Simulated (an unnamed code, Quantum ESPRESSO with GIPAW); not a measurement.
**Shieldings and field gradients in SrZrO3**

Aim: the magnetic shielding tensor of every site in SrZrO3 and the field gradients at its nuclei.

Program: Quantum ESPRESSO with GIPAW 8.0dev (patched build). Level of theory: DFT, PBEsol, plane-wave PAW (pslibrary 1.0.0 recipes), scalar-relativistic, GIPAW; a patched development version of the program. Results are calculated unless marked as measured.

## (1) The starting structure

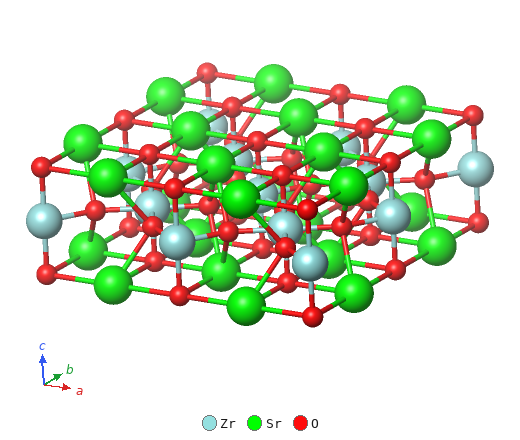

The starting structure, seen slightly off an axis (zirconium light teal, strontium green, oxygen red). 2×2×1 cells are drawn. Some periodic images of atoms are drawn too.

Structure file:

```cif
data_structure
_symmetry_space_group_name_H-M 'P4/mbm'
_symmetry_Int_Tables_number 127
_cell_length_a 5.7830
_cell_length_b 5.7830
_cell_length_c 4.1852
_cell_angle_alpha 90.000
_cell_angle_beta 90.000
_cell_angle_gamma 90.000
_cell_volume 139.96
loop_
_atom_site_label
_atom_site_type_symbol
_atom_site_symmetry_multiplicity
_atom_site_Wyckoff_symbol
_atom_site_fract_x
_atom_site_fract_y
_atom_site_fract_z
_atom_site_occupancy
Zr1 Zr 2 b 0.00000 0.00000 0.50000 1
Sr1 Sr 2 d 0.50000 0.00000 0.00000 1
O1 O 4 h 0.69429 0.19429 0.50000 1
O2 O 2 a 0.00000 0.00000 0.00000 1
```

The cell is a computed entry of the Materials Project; it need not be the form that is stable at ambient conditions.

This structure had its atoms relaxed beforehand (DFT, PBEsol, plane-wave PAW, default files (PAW set soft_2), scalar-relativistic, the unnamed code), starting from the database entry, since shieldings follow bond lengths closely.

## (2) Ground state

The shielding is a linear response of the occupied states, which this run provides. It is converged far beyond what an energy needs, since the response uses the wavefunctions themselves. No empty states are asked for: the response is solved without them. The mesh has a spacing of 0.28 Å⁻¹ at most. The PAW files were made with ld1.x from the pslibrary 1.0.0 recipes, with GIPAW reconstruction switched on.

File scf.in:

```
&control
  calculation = 'scf'
  prefix = 'x'
  outdir = './tmp/'
  pseudo_dir = './'
/
&system
  ibrav = 0
  nat = 10
  ntyp = 3
  ecutwfc = 55
  ecutrho = 330
  nbnd = 40
/
&electrons
  conv_thr = 1.0d-10
  mixing_beta = 0.7
  electron_maxstep = 100
/
ATOMIC_SPECIES
  Zr 91.224 Zr.pbesol-spn-kjpaw_psl.1.0.0-gipaw.UPF
  Sr 87.620 Sr.pbesol-spn-kjpaw_psl.1.0.0-gipaw.UPF
  O 15.999 O.pbesol-n-kjpaw_psl.1.0.0-gipaw.UPF
CELL_PARAMETERS angstrom
  5.78296588 0.00000000 0.00000000
  0.00000000 5.78296588 0.00000000
  0.00000000 0.00000000 4.18518549
ATOMIC_POSITIONS crystal
  Zr 0.00000000 0.00000000 0.50000000
  Zr 0.50000000 0.50000000 0.50000000
  Sr 0.50000000 0.00000000 0.00000000
  Sr 0.00000000 0.50000000 0.00000000
  O 0.69428803 0.19428803 0.50000000
  O 0.30571197 0.80571197 0.50000000
  O 0.19428803 0.30571197 0.50000000
  O 0.80571197 0.69428803 0.50000000
  O 0.00000000 -0.00000000 0.00000000
  O 0.50000000 0.50000000 0.00000000
K_POINTS automatic
  4 4 6 1 1 1
```

On the command line:

```sh
> mpirun -np 4 pw.x -nk 4 -in scf.in > scf.out
```

Log:

```text
using ibrav=0 with symmetry is DISCOURAGED, use correct ibrav instead

     bravais-lattice index     =            0
     lattice parameter (alat)  =      10.9282  a.u.
     unit-cell volume          =     944.5231 (a.u.)^3
     number of atoms/cell      =           10
     number of atomic types    =            3
     number of electrons       =        80.00
     number of Kohn-Sham states=           40
     kinetic-energy cutoff     =      55.0000  Ry
     charge density cutoff     =     330.0000  Ry
     scf convergence threshold =      1.0E-10
     mixing beta               =       0.7000
     number of iterations used =            8  plain     mixing
     Exchange-correlation= SLA-PW-PSX-PSC
                           (   1   4  10   8   0   0   0)
[...]
Zr               12.00    91.22400     Zr( 1.00)
     Sr               10.00    87.62000     Sr( 1.00)
     O                 6.00    15.99900     O ( 1.00)

     16 Sym. Ops., with inversion, found ( 8 have fractional translation)
[...]
number of k points=     9
[...]
Dense  grid:    95577 G-vectors     FFT dimensions: (  64,  64,  45)

     Smooth grid:    52057 G-vectors     FFT dimensions: (  54,  54,  40)

     Check: negative core charge=   -0.000004

     Initial potential from superposition of free atoms

     starting charge      79.9819, renormalised to      80.0000
     Starting wfcs are   66 randomized atomic wfcs

     Self-consistent Calculation

     iteration #  1     ecut=    55.00 Ry     beta= 0.70
     Davidson diagonalization with overlap
     ethr =  1.00E-02,  avg # of iterations =  1.0

     total energy              =   -1365.32090658 Ry
     estimated scf accuracy    <       3.49649932 Ry

     iteration #  2     ecut=    55.00 Ry     beta= 0.70
     Davidson diagonalization with overlap
     ethr =  4.37E-03,  avg # of iterations =  6.2

     total energy              =   -1366.73126322 Ry
     estimated scf accuracy    <       5.60832694 Ry

     iteration #  3     ecut=    55.00 Ry     beta= 0.70
     Davidson diagonalization with overlap
     ethr =  4.37E-03,  avg # of iterations =  2.0

     total energy              =   -1366.43998345 Ry
     estimated scf accuracy    <       1.18850886 Ry

[...]
total energy              =   -1367.48445476 Ry
[...]
iteration # 41     ecut=    55.00 Ry     beta= 0.70
     Davidson diagonalization with overlap
     ethr =  2.70E-12,  avg # of iterations =  1.9

     total energy              =   -1367.48445476 Ry
     estimated scf accuracy    <          7.3E-10 Ry

     iteration # 42     ecut=    55.00 Ry     beta= 0.70
     Davidson diagonalization with overlap
     ethr =  9.10E-13,  avg # of iterations =  5.6

     End of self-consistent calculation
     [one-electron energies left out]

!    total energy              =   -1367.48445476 Ry
     total all-electron energy =    -27999.378923 Ry
     estimated scf accuracy    <          4.9E-11 Ry

     The total energy is the sum of the following terms:
     one-electron contribution =    -102.98572463 Ry
     hartree contribution      =     100.82650704 Ry
     xc contribution           =    -116.87325033 Ry
     ewald contribution        =    -405.54948019 Ry
     one-center paw contrib.   =    -842.90250665 Ry

     convergence has been achieved in  42 iterations
[...]
JOB DONE.
```

Wall time 95 s (4 MPI ranks of Intel Xeon Platinum 8488C (Sapphire Rapids), shared host); peak memory 0.86 GiB.

It converged in 42 cycles to an estimated accuracy of 5e-11 Ry, on 9 irreducible k-points.

## (3) Shieldings

A uniform field breaks periodicity, so gipaw.x applies it as a wave of small q and takes the limit. It solves for the first-order states, builds the induced current and gets the field at each nucleus by Biot–Savart; the PAW spheres add what the smooth waves miss near the nuclei. pawproj makes the reconstruction use the PAW data sets' own projectors.

File nmr.in:

```
&inputgipaw
  job = 'nmr'
  prefix = 'x'
  tmp_dir = './tmp/'
  restart_mode = 'from_scratch'
  verbosity = 'low'
  q_gipaw = 0.01
  spline_ps = .true.
  conv_threshold = 1.0d-14
  use_nmr_macroscopic_shape = .false.
  pawproj(1) = .true.
  pawproj(2) = .true.
  pawproj(3) = .true.
/
```

On the command line:

```sh
> mpirun -np 4 gipaw.x -in nmr.in > nmr.out
```

Log:

```text
[banner, memory and clock lines left out]
[a note of our patched build left out]

     Parallelizing q-star over 1 images

     IMPORTANT: XC functional enforced from input :
     Exchange-correlation= PBESOL
                           (   1   4  10   8   0   0   0)
     Any further DFT definition will be discarded
     Please, verify this is what you really want

     Check: negative core charge=   -0.000004
[...]
projs nearly linearly dependent: l=0  n1,n2= 1, 2  s=  0.99376748
[...]
projs nearly linearly dependent: l=0  n1,n2= 1, 2  s=  0.99265140
[...]
alpha_pv=     93.5033 eV

     spline_ps is .false., expect some extrapolation errors

     q-space interpolation up to    66.00 Rydberg

     GIPAW job: nmr
     NMR macroscopic correction: no
[...]
Computing the magnetic susceptibility     isolve=0    ethr=  0.1000E-13
     Starting from scratch
     k-point #    1 of     9      pool #  1    cpu time:       2.3
[...]
End of magnetic susceptibility calculation

     f-sum rule (1st term):
           -83.7782          0.0000          0.0000
             0.0000        -83.7782          0.0000
             0.0000          0.0000        -83.7589

     f-sum rule (2nd term):
            -1.1610          0.0000          0.0000
             0.0000         -1.1610          0.0000
             0.0000          0.0000         -1.1660

     f-sum rule (should be   -84.9423):
           -84.9392          0.0000          0.0000
             0.0000        -84.9392          0.0000
             0.0000          0.0000        -84.9249

[... susceptibilities left out ...]
     Contributions to the NMR chemical shifts: -------------------------------

     Macroscopic shape contribution in ppm:                    0.00
             0.0000          0.0000          0.0000
             0.0000          0.0000          0.0000
             0.0000          0.0000          0.0000

     Core contribution in ppm:

     Atom  1  Zr  pos: (  0.000000  0.000000  0.361855)  core sigma:        3666.73
     Atom  2  Zr  pos: (  0.500000  0.500000  0.361855)  core sigma:        3666.73
     Atom  3  Sr  pos: (  0.500000  0.000000  0.000000)  core sigma:        3439.71
     Atom  4  Sr  pos: (  0.000000  0.500000  0.000000)  core sigma:        3439.71
     Atom  5  O   pos: (  0.694288  0.194288  0.361855)  core sigma:         270.50
     Atom  6  O   pos: (  0.305712  0.805712  0.361855)  core sigma:         270.50
     Atom  7  O   pos: (  0.194288  0.305712  0.361855)  core sigma:         270.50
     Atom  8  O   pos: (  0.805712  0.694288  0.361855)  core sigma:         270.50
     Atom  9  O   pos: (  0.000000  0.000000  0.000000)  core sigma:         270.50
     Atom 10  O   pos: (  0.500000  0.500000  0.000000)  core sigma:         270.50

     Bare contribution in ppm:

     Atom  1  Zr  pos: (  0.000000  0.000000  0.361855)  bare sigma:         -43.37
[...]
Atom  2  Zr  pos: (  0.500000  0.500000  0.361855)  bare sigma:         -43.37
[...]
Atom  3  Sr  pos: (  0.500000  0.000000  0.000000)  bare sigma:         104.94
[...]
Atom  4  Sr  pos: (  0.000000  0.500000  0.000000)  bare sigma:         104.94
[...]
Atom  5  O   pos: (  0.694288  0.194288  0.361855)  bare sigma:         -50.23
[...]
Atom  6  O   pos: (  0.305712  0.805712  0.361855)  bare sigma:         -50.23
[...]
Atom  7  O   pos: (  0.194288  0.305712  0.361855)  bare sigma:         -50.23
[...]
Atom  8  O   pos: (  0.805712  0.694288  0.361855)  bare sigma:         -50.23
[...]
Atom  9  O   pos: (  0.000000  0.000000  0.000000)  bare sigma:         -45.69
[...]
Atom 10  O   pos: (  0.500000  0.500000  0.000000)  bare sigma:         -45.69
[...]
Diamagnetic contribution in ppm:

     Atom  1  Zr  pos: (  0.000000  0.000000  0.361855)  dia sigma:         -27.46
[...]
Atom  2  Zr  pos: (  0.500000  0.500000  0.361855)  dia sigma:         -27.46
[...]
Atom  3  Sr  pos: (  0.500000  0.000000  0.000000)  dia sigma:         -26.16
[...]
Atom  4  Sr  pos: (  0.000000  0.500000  0.000000)  dia sigma:         -26.16
[...]
Atom  5  O   pos: (  0.694288  0.194288  0.361855)  dia sigma:          17.45
[...]
Atom  6  O   pos: (  0.305712  0.805712  0.361855)  dia sigma:          17.45
[...]
Atom  7  O   pos: (  0.194288  0.305712  0.361855)  dia sigma:          17.45
[...]
Atom  8  O   pos: (  0.805712  0.694288  0.361855)  dia sigma:          17.45
[...]
Atom  9  O   pos: (  0.000000  0.000000  0.000000)  dia sigma:          17.41
[...]
Atom 10  O   pos: (  0.500000  0.500000  0.000000)  dia sigma:          17.41
[...]
Paramagnetic contribution in ppm:

     Atom  1  Zr  pos: (  0.000000  0.000000  0.361855)  para sigma:       -3123.68
[...]
Atom  2  Zr  pos: (  0.500000  0.500000  0.361855)  para sigma:       -3123.68
[...]
Atom  3  Sr  pos: (  0.500000  0.000000  0.000000)  para sigma:       -1406.55
[...]
Atom  4  Sr  pos: (  0.000000  0.500000  0.000000)  para sigma:       -1406.55
[...]
Atom  5  O   pos: (  0.694288  0.194288  0.361855)  para sigma:        -180.14
[...]
Atom  6  O   pos: (  0.305712  0.805712  0.361855)  para sigma:        -180.14
[...]
Atom  7  O   pos: (  0.194288  0.305712  0.361855)  para sigma:        -180.14
[...]
Atom  8  O   pos: (  0.805712  0.694288  0.361855)  para sigma:        -180.14
[...]
Atom  9  O   pos: (  0.000000  0.000000  0.000000)  para sigma:        -168.40
[...]
Atom 10  O   pos: (  0.500000  0.500000  0.000000)  para sigma:        -168.40
[...]
Paramagnetic US occ-occ contribution in ppm:

     Atom  1  Zr  pos: (  0.000000  0.000000  0.361855)  para_oo sigma:         -14.00
[...]
Atom  2  Zr  pos: (  0.500000  0.500000  0.361855)  para_oo sigma:         -14.00
[...]
Atom  3  Sr  pos: (  0.500000  0.000000  0.000000)  para_oo sigma:          -2.54
[...]
Atom  4  Sr  pos: (  0.000000  0.500000  0.000000)  para_oo sigma:          -2.54
[...]
Atom  5  O   pos: (  0.694288  0.194288  0.361855)  para_oo sigma:           0.87
[...]
Atom  6  O   pos: (  0.305712  0.805712  0.361855)  para_oo sigma:           0.87
[...]
Atom  7  O   pos: (  0.194288  0.305712  0.361855)  para_oo sigma:           0.87
[...]
Atom  8  O   pos: (  0.805712  0.694288  0.361855)  para_oo sigma:           0.87
[...]
Atom  9  O   pos: (  0.000000  0.000000  0.000000)  para_oo sigma:           0.83
[...]
Atom 10  O   pos: (  0.500000  0.500000  0.000000)  para_oo sigma:           0.83
[...]
Paramagnetic US L_R Q_R contribution in ppm:

     Atom  1  Zr  pos: (  0.000000  0.000000  0.361855)  para_lq sigma:        1009.26
[...]
Atom  2  Zr  pos: (  0.500000  0.500000  0.361855)  para_lq sigma:        1009.26
[...]
Atom  3  Sr  pos: (  0.500000  0.000000  0.000000)  para_lq sigma:         803.03
[...]
Atom  4  Sr  pos: (  0.000000  0.500000  0.000000)  para_lq sigma:         803.03
[...]
Atom  5  O   pos: (  0.694288  0.194288  0.361855)  para_lq sigma:        -212.93
[...]
Atom  6  O   pos: (  0.305712  0.805712  0.361855)  para_lq sigma:        -212.93
[...]
Atom  7  O   pos: (  0.194288  0.305712  0.361855)  para_lq sigma:        -212.93
[...]
Atom  8  O   pos: (  0.805712  0.694288  0.361855)  para_lq sigma:        -212.93
[...]
Atom  9  O   pos: (  0.000000  0.000000  0.000000)  para_lq sigma:        -213.69
[...]
Atom 10  O   pos: (  0.500000  0.500000  0.000000)  para_lq sigma:        -213.69
[...]
Total NMR chemical shifts in ppm: ---------------------------------------
     (adopting the Simpson convention for anisotropy and asymmetry)-----------

     Atom  1  Zr  pos: (  0.000000  0.000000  0.361855)  Total sigma:        1467.47
          1469.8800          3.2382         -0.0000
            -3.2382       1469.8800          0.0000
            -0.0000         -0.0000       1462.6536

     Zr      1    anisotropy:     -7.23    eta:    0.0000
[...]
Atom  2  Zr  pos: (  0.500000  0.500000  0.361855)  Total sigma:        1467.47
[... its tensor is left out ...]
     Atom  3  Sr  pos: (  0.500000  0.000000  0.000000)  Total sigma:        2912.44
          2901.2744         61.3761          0.0000
            61.3761       2901.2744         -0.0000
             0.0000         -0.0000       2934.7636

     Sr      3    anisotropy:   -108.81    eta:    0.3844
[...]
Atom  4  Sr  pos: (  0.000000  0.500000  0.000000)  Total sigma:        2912.44
[... its tensor is left out ...]
     Atom  5  O   pos: (  0.694288  0.194288  0.361855)  Total sigma:        -154.47
          -111.7027       -158.0306          0.0000
          -158.0306       -111.7027          0.0000
             0.0000          0.0000       -240.0121

     O       5    anisotropy:    301.20    eta:    0.1480
[...]
Atom  6  O   pos: (  0.305712  0.805712  0.361855)  Total sigma:        -154.47
[... its tensor is left out ...]
     Atom  7  O   pos: (  0.194288  0.305712  0.361855)  Total sigma:        -154.47
[... its tensor is left out ...]
     Atom  8  O   pos: (  0.805712  0.694288  0.361855)  Total sigma:        -154.47
[... its tensor is left out ...]
     Atom  9  O   pos: (  0.000000  0.000000  0.000000)  Total sigma:        -139.04
          -238.7278        -17.0572          0.0000
            17.0572       -238.7278         -0.0000
             0.0000          0.0000         60.3463

     O       9    anisotropy:    299.07    eta:    0.0000
[...]
Atom 10  O   pos: (  0.500000  0.500000  0.000000)  Total sigma:        -139.04
[... its tensor is left out ...]
```

The job ended after 7.5 min (4 MPI ranks; peak memory 0.52 GiB).

The f-sum rule is met to 0.017 of 84.9 (0.02 %). Converged shieldings require that this miss be small, but a small miss does not prove them.

From the symmetric part of each tensor, with principal values σ11 ≤ σ22 ≤ σ33: σ_iso is their mean, the span is σ33 − σ11 and the skew 3(σ_iso − σ22)/span. (gipaw.x prints an anisotropy in another convention.)

```csv
site,atom no.,atoms in cell,σ_iso (ppm),span (ppm),skew
Zr,1,2,1467,7,-1.00
Sr,3,2,2912,123,-0.55
O(1),5,4,-154.5,316.1,0.81
O(2),9,2,-139.0,299.1,1.00
```

The macroscopic shape term is switched off. For a spherical sample the valence susceptibility of this run would add about 6 ppm to every site, a rough estimate, since the susceptibility converges slowly and lacks part of the PAW terms. Differences within the crystal don't depend on it, but shieldings of different compounds can't be compared to better than a few ppm without it.

An axis of order three or more runs through Zr and O(2), so two principal values coincide and the skew is ±1. In this run the largest span is that of O(1) (site symmetry m2m), with principal values -269.7, -240.0 and 46.3 ppm.

(Continued in part 2 of 2.)

[Banner, clock, file and message-heading lines were taken out of the pw.x and gipaw.x logs.]

[Logs are printed without paths, hosts, clocks, repeated set-up lines and the standing remarks that a program may print on its own settings, such as how far it seeks lower states.]

[Hosts, paths, dates, database ids (printed as entryN), source tags and the programs' standing remarks are cut or masked in the printed files.]

[Where no reference line passes its bar on scatter, no shift is given, so a measured shift of this compound may stand uncompared.]
